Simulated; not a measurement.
**C₃H₂ClN: single points with varied inputs**

Aim: run C₃H₂ClN under a spread of inputs, and see what each costs and gives.

The runs use an electronic-structure code, Gaussian basis; the settings change from run to run.

### Step 1. The molecule

An earlier PBE0-D4 in a triple-zeta def2 set relaxation fixed the geometry.

SMILES `C#CC(=N)Cl`, 7 atoms, charge 0, spin multiplicity 1.

Atoms are counted from 1 here; the program's logs count them from 0.

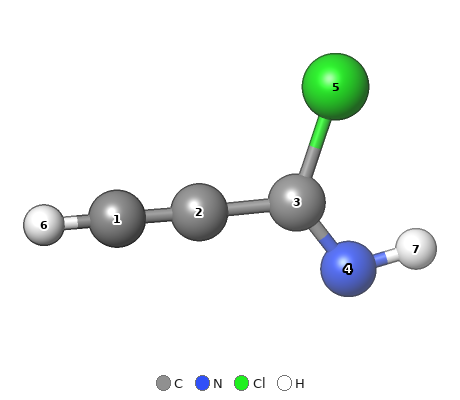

The geometry (carbon grey, nitrogen blue, chlorine green, hydrogen white); atoms are numbered from 1 in the order of the file.

### Step 2. SPW92/def2-mTZVPP

Set apart from the defaults: the search for lower states set to light.

Contents of in.yaml:

```yaml
crystal:
  periodic: [false, false, false]
  atoms:
    - {symbol: C, position_ang: [-1.788587, -0.211836, 0.733917]}
    - {symbol: C, position_ang: [-0.688325, -0.087902, 0.272573]}
    - {symbol: C, position_ang: [0.604790, 0.058331, -0.303376]}
    - {symbol: N, position_ang: [1.654827, 0.154242, 0.372278]}
    - {symbol: Cl, position_ang: [0.556051, 0.088464, -2.064778]}
    - {symbol: H, position_ang: [-2.761294, -0.321520, 1.153482]}
    - {symbol: H, position_ang: [2.483739, 0.252222, -0.209696]}
basis:
  gaussian: {orbitals: def2-mTZVPP}
hamiltonian: {xc: {name: SPW92}}
scf: {lower_state_search: light}
```

The run is started by

```bash
dft run in.yaml --threads 2 --pin off --events-out ev --progress --plain --max-ram 4352MiB
```

The log of the run:

```text
Functional definition: SPW92
  name "SPW92"
  cite "Dirac, Proc. Camb. Phil. Soc. 26, 376 (1930) doi:10.1017/S0305004100016108"
  cite "Slater, Phys. Rev. 81, 385 (1951) doi:10.1103/PhysRev.81.385"
  cite "Perdew & Wang, Phys. Rev. B 45, 13244 (1992) doi:10.1103/PhysRevB.45.13244"
  exchange = slater_x
  correlation = pw_c
1084 factors; their error is unknown
mean field evaluation 1: about -17058.6151 eV, gradient 8.3e1 eV
mean field evaluation 2: about -16986.2297 eV, gradient 1.7e2 eV
mean field evaluation 4: about -17071.7833 eV, gradient 3.1e1 eV
mean field evaluation 8: about -17074.1022 eV, gradient 5.6e-1 eV
mean field evaluation 16: about -17074.0897 eV, gradient 5.2e-4 eV
mean field -17074.08968541 eV, -627.4612227051 hartree, gradient 3.8e-5 eV, S^2 0.000000; 0 other end points of the search recorded, 0 dependent functions left out
reference -17074.08971569 eV, -627.4612238180 hartree; 22, 22 occupied and 96, 96 virtual orbitals, 1084 factors
Total energy: -17074.08971569 eV, -627.4612238180 hartree
```

It took 0.7 s on 2 threads of Arm Neoverse V2, shared host.

### Step 3. CCSD(T)/def2-mTZVP

in.yaml: that of step 2 with these lines changed.

```diff
@@ -11,4 +11,4 @@
 basis:
-  gaussian: {orbitals: def2-mTZVPP}
-hamiltonian: {xc: {name: SPW92}}
-scf: {lower_state_search: light}
+  gaussian: {orbitals: def2-mTZVP}
+hamiltonian: {xc: {name: HF}}
+correlation: {method: ccsd_t}
```

The command is unchanged.

The log of the run, cut to the lines that bear on the results:

```text
Functional definition: HF
  name "HF"
  cite "Fock, Z. Phys. 61, 126 (1930) doi:10.1007/BF01340294"
  parent pbe
[...]
937 factors; integrals over basis functions are off by at most 1.0e-3 eV
[...]
mean field -17107.21275688 eV, -628.6784731300 hartree, gradient 1.6e-6 eV, S^2 0.000000; 0 other end points of the search recorded, 0 dependent functions left out; unrestricted orbitals would lower it
9 core orbitals not correlated: weight in the atoms' cores, before any rotation towards them, 1.000 or more for the frozen orbitals, at most 0.000 for the correlated occupied ones
reference -17107.21275688 eV, -628.6784731300 hartree; 13, 13 occupied and 82, 82 virtual orbitals, 937 factors
second order -18.99140112 eV of doubles, -0.00000000 eV of singles
cycle   1  -18.89271866 eV  change    9.9e-2 eV  update   1.2e-1
[...]
cycle  11  -19.64014239 eV  change    5.0e-6 eV  update   5.9e-6
perturbative correction -0.89339910 eV, -0.0328318114 hartree
Total energy: -17127.74629837 eV, -629.4330668618 hartree
```

Wall time 7 s (2 threads of Arm Neoverse V2, shared host).

T1 0.014.

### Step 4. BLYP/aug-pcseg-2

This run has D4 dispersion.

in.yaml: that of step 3 with these lines changed.

```diff
@@ -11,4 +11,3 @@
 basis:
-  gaussian: {orbitals: def2-mTZVP}
-hamiltonian: {xc: {name: HF}}
-correlation: {method: ccsd_t}
+  gaussian: {orbitals: aug-pcseg-2}
+hamiltonian: {xc: {name: BLYP}, dispersion: d4}
```

The command is unchanged.

The log of the run:

```text
Functional definition: BLYP
  name "BLYP"
  cite "Becke, Phys. Rev. A 38, 3098 (1988) doi:10.1103/PhysRevA.38.3098"
  cite "Lee, Yang & Parr, Phys. Rev. B 37, 785 (1988) doi:10.1103/PhysRevB.37.785"
  parameter beta = 0.0042
  parameter a = 0.04918
  parameter b = 0.132
  parameter c = 0.2533
  parameter d = 0.349
  exchange = b88_x(beta = beta)
  correlation = lyp_c(a = a, b = b, c = c, d = d)
1229 factors; their error is unknown
mean field evaluation 1: about -17132.1339 eV, gradient 9.9e1 eV
mean field evaluation 2: about -16933.5983 eV, gradient 2.4e2 eV
mean field evaluation 4: about -17151.1850 eV, gradient 4.0e1 eV
mean field evaluation 8: about -17154.9239 eV, gradient 4.7e-1 eV
mean field evaluation 16: about -17154.8651 eV, gradient 2.6e-3 eV
mean field -17154.86509271 eV, -630.4296641718 hartree, gradient 5.6e-5 eV, S^2 0.000000; 0 other end points of the search recorded, 0 dependent functions left out
reference -17154.86547936 eV, -630.4296783811 hartree; 22, 22 occupied and 258, 258 virtual orbitals, 1229 factors
Total energy: -17155.21812875 eV, -630.4426380072 hartree
```

Wall time 4.6 s (2 threads of Arm Neoverse V2, shared host).

### Step 5. CCSD(T)/def2-TZVP

This run has the search for lower states set to full.

in.yaml: that of step 4 with these lines changed.

```diff
@@ -11,3 +11,5 @@
 basis:
-  gaussian: {orbitals: aug-pcseg-2}
-hamiltonian: {xc: {name: BLYP}, dispersion: d4}
+  gaussian: {orbitals: def2-TZVP}
+hamiltonian: {xc: {name: HF}}
+correlation: {method: ccsd_t}
+scf: {lower_state_search: full}
```

Same command.

The log of the run, cut to the lines that bear on the results:

```text
Functional definition: HF
  name "HF"
  cite "Fock, Z. Phys. 61, 126 (1930) doi:10.1007/BF01340294"
  parent pbe
[...]
1105 factors; integrals over basis functions are off by at most 1.4e-3 eV
[...]
mean field -17107.83727580 eV, -628.7014237770 hartree, gradient 2.5e-6 eV, S^2 0.000000; 0 other end points of the search recorded, 0 dependent functions left out; unrestricted orbitals would lower it
9 core orbitals not correlated: weight in the atoms' cores, before any rotation towards them, 1.000 or more for the frozen orbitals, at most 0.000 for the correlated occupied ones
reference -17107.83727580 eV, -628.7014237770 hartree; 13, 13 occupied and 151, 151 virtual orbitals, 1105 factors
second order -22.69280005 eV of doubles, -0.00000000 eV of singles
cycle   1  -22.54764835 eV  change    1.5e-1 eV  update   1.2e-1
[...]
cycle  11  -23.35405663 eV  change    6.3e-6 eV  update   6.6e-6
perturbative correction -1.23777626 eV, -0.0454874387 hartree
Total energy: -17132.42910869 eV, -629.6051569667 hartree
```

Wall time 44 s (2 threads of Arm Neoverse V2, shared host); peak memory 1.6 GiB.

T1 0.014.

### Step 6. wB97M-V/def2-SVPD

in.yaml: that of step 5 with these lines changed.

```diff
@@ -11,5 +11,4 @@
 basis:
-  gaussian: {orbitals: def2-TZVP}
-hamiltonian: {xc: {name: HF}}
-correlation: {method: ccsd_t}
-scf: {lower_state_search: full}
+  gaussian: {orbitals: def2-SVPD}
+hamiltonian: {xc: {name: wB97M-V}}
+output: {forces: true}
```

Same command.

The log of the run, cut to the lines that bear on the results:

```text
Functional definition: wB97M-V
  name "wB97M-V"
  cite "Mardirossian & Head-Gordon, J. Chem. Phys. 144, 214110 (2016) doi:10.1063/1.4952647"
  cite "Becke, J. Chem. Phys. 107, 8554 (1997) doi:10.1063/1.475007"
  cite "Vydrov & Van Voorhis, J. Chem. Phys. 133, 244103 (2010) doi:10.1063/1.3521275"
  # Of w^i u^j: cxij and so on, Table III.
[...]
  gx(w, u) = 1 - cx + cx01*u + cx10*w
  gss(w, u) = css00 + css04*u^4 + css10*w + css20*w^2 + css43*w^4*u^3
  gos(w, u) = cos00 + cos10*w + (cos20 + cos21*u)*w^2 + (cos60 + cos61*u)*w^6
[...]
      + integral(e_c_pw_mod_opposite_spin*gos(b97_w_opposite, b97_u_opposite)) + vv10(b, c)
1086 factors; their error is unknown
379 factors; integrals over basis functions are off by at most 2.7e-5 eV
[...]
mean field -17144.38605064 eV, -630.0445664789 hartree, gradient 4.0e-5 eV, S^2 0.000000; 0 other end points of the search recorded, 0 dependent functions left out
[...]
reference -17144.38610492 eV, -630.0445684736 hartree; 22, 22 occupied and 101, 101 virtual orbitals, 1086 factors
Total energy: -17144.38610492 eV, -630.0445684736 hartree
Atom 0 at    -1.788587    -0.211836     0.733917 Å, force    -0.538793    -0.060242     0.221007 eV/Å
Atom 1 at    -0.688325    -0.087902     0.272573 Å, force     0.170150     0.018057    -0.028999 eV/Å
Atom 2 at     0.604790     0.058331    -0.303376 Å, force     0.280118     0.030295    -0.046608 eV/Å
Atom 3 at     1.654827     0.154242     0.372278 Å, force     0.176027     0.016546     0.085383 eV/Å
Atom 4 at     0.556051     0.088464    -2.064778 Å, force     0.072959     0.013845    -0.314417 eV/Å
Atom 5 at    -2.761294    -0.321520     1.153482 Å, force    -0.291065    -0.032961     0.124487 eV/Å
Atom 6 at     2.483739     0.252222    -0.209696 Å, force     0.130604     0.014459    -0.040853 eV/Å
Dipole moment:    -0.174386    -0.017306    -0.043300 e Å
```

Run time: 7.5 s. Hardware: 2 threads of Arm Neoverse V2, shared host.

Largest force 0.585 eV/Å, dipole 0.87 D.

### Step 7. wPBEh/def2-mTZVP

in.yaml: that of step 6 with these lines changed.

```diff
@@ -11,4 +11,4 @@
 basis:
-  gaussian: {orbitals: def2-SVPD}
-hamiltonian: {xc: {name: wB97M-V}}
+  gaussian: {orbitals: def2-mTZVP}
+hamiltonian: {xc: {name: wPBEh}}
 output: {forces: true}
```

The command is unchanged.

The log of the run, cut to the lines that bear on the results:

```text
Functional definition: wPBEh
  name "wPBEh"
  cite "Heyd, Scuseria & Ernzerhof, J. Chem. Phys. 118, 8207 (2003) doi:10.1063/1.1564060"
  cite "Krukau, Vydrov, Izmaylov & Scuseria, J. Chem. Phys. 125, 224106 (2006) doi:10.1063/1.2404663"
  cite "Heyd & Scuseria, J. Chem. Phys. 120, 7274 (2004) doi:10.1063/1.1668634"
  cite "Ernzerhof & Perdew, J. Chem. Phys. 109, 3313 (1998) doi:10.1063/1.476928"
  cite "Perdew, Burke & Ernzerhof, Phys. Rev. Lett. 77, 3865 (1996) doi:10.1103/PhysRevLett.77.3865"
  parent pbe
[...]
937 factors; integrals over basis functions are off by at most 1.0e-3 eV
81 factors; integrals over basis functions are off by at most 4.2e-7 eV
[...]
mean field -17146.37836795 eV, -630.1177827895 hartree, gradient 1.6e-5 eV, S^2 0.000000; 0 other end points of the search recorded, 0 dependent functions left out
[...]
reference -17146.37840302 eV, -630.1177840784 hartree; 22, 22 occupied and 82, 82 virtual orbitals, 937 factors
Total energy: -17146.37840302 eV, -630.1177840784 hartree
Atom 0 at    -1.788587    -0.211836     0.733917 Å, force    -0.035793    -0.003715     0.012947 eV/Å
Atom 1 at    -0.688325    -0.087902     0.272573 Å, force     0.073221     0.007572    -0.007350 eV/Å
Atom 2 at     0.604790     0.058331    -0.303376 Å, force    -0.157248    -0.024694     0.422881 eV/Å
Atom 3 at     1.654827     0.154242     0.372278 Å, force     0.038278     0.001670     0.111632 eV/Å
Atom 4 at     0.556051     0.088464    -2.064778 Å, force    -0.001173     0.010049    -0.510774 eV/Å
Atom 5 at    -2.761294    -0.321520     1.153482 Å, force    -0.002108    -0.000448     0.005274 eV/Å
Atom 6 at     2.483739     0.252222    -0.209696 Å, force     0.084823     0.009566    -0.034610 eV/Å
Dipole moment:    -0.173970    -0.016920    -0.060319 e Å
```

It took 2.1 s on 2 threads of Arm Neoverse V2, shared host.

Largest force 0.511 eV/Å, dipole 0.89 D.

### Step 8. B3LYP5/6-31G*

Options: a grid of angular degree 11, high accuracy.

in.yaml: that of step 7 with these lines changed.

```diff
@@ -11,4 +11,4 @@
 basis:
-  gaussian: {orbitals: def2-mTZVP}
-hamiltonian: {xc: {name: wPBEh}}
-output: {forces: true}
+  gaussian: {orbitals: "6-31G*", final_grid: {core_spheres: 5, valence_spheres: 4, degree: 11}}
+hamiltonian: {xc: {name: B3LYP5}}
+accuracy: high
```

Launched as before.

The log of the run, cut to the lines that bear on the results:

```text
Functional definition: B3LYP5
  name "B3LYP5"
  cite "Stephens, Devlin, Chabalowski & Frisch, J. Phys. Chem. 98, 11623 (1994) doi:10.1021/j100096a001"
  cite "Becke, Phys. Rev. A 38, 3098 (1988) doi:10.1103/PhysRevA.38.3098"
  cite "Lee, Yang & Parr, Phys. Rev. B 37, 785 (1988) doi:10.1103/PhysRevB.37.785"
  cite "Vosko, Wilk & Nusair, Can. J. Phys. 58, 1200 (1980) doi:10.1139/p80-159"
[...]
1765 factors; integrals over basis functions are off by at most 3.5e-9 eV
[...]
mean field -17148.84131392 eV, -630.2082943843 hartree, gradient 7.8e-9 eV, S^2 0.000000; 0 other end points of the search recorded, 0 dependent functions left out
reference -17148.84133202 eV, -630.2082950495 hartree; 22, 22 occupied and 61, 61 virtual orbitals, 1765 factors
Total energy: -17148.84133202 eV, -630.2082950495 hartree
```

Wall time 1.3 s (2 threads of Arm Neoverse V2, shared host).

### Step 9. All runs side by side

| level | charge | multiplicity | geometry | functions | energy (eV) | time |
| --- | --- | --- | --- | --- | --- | --- |
| SPW92/def2-mTZVPP | 0 | 1 | relaxed | 118 | -17074.090 | 0.7 s |
| CCSD(T)/def2-mTZVP | 0 | 1 | relaxed | 104 | -17127.746 | 7 s |
| BLYP/aug-pcseg-2 | 0 | 1 | relaxed | 280 | -17155.218 | 4.6 s |
| CCSD(T)/def2-TZVP | 0 | 1 | relaxed | 173 | -17132.429 | 44 s |
| wB97M-V/def2-SVPD | 0 | 1 | relaxed | 123 | -17144.386 | 7.5 s |
| wPBEh/def2-mTZVP | 0 | 1 | relaxed | 104 | -17146.378 | 2.1 s |
| B3LYP5/6-31G* | 0 | 1 | relaxed | 83 | -17148.841 | 1.3 s |

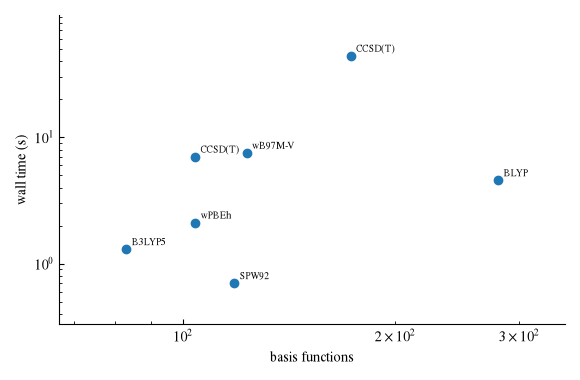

Wall time against the number of basis functions (shared host).

### Step 10. What came out

| quantity | value |
| --- | --- |
| runs | 7 |
| quickest | SPW92/def2-mTZVPP, 0.7 s |
| slowest | CCSD(T)/def2-TZVP, 44 s |
| spread of total energies, same state and geometry | 81.1 eV |
| dipole, same state and geometry | 0.87 to 0.89 D |

CCSD(T)/def2-TZVP took 63 times as long as SPW92/def2-mTZVPP. The jobs differ in tasks and options as well as level. The totals spread over 81 eV; they can't be compared across methods or bases. At the PBE0-D4/def2-TZVP geometry and in the same state, runs without warnings or point charges leave forces up to 0.59 eV/Å (wB97M-V/def2-SVPD).
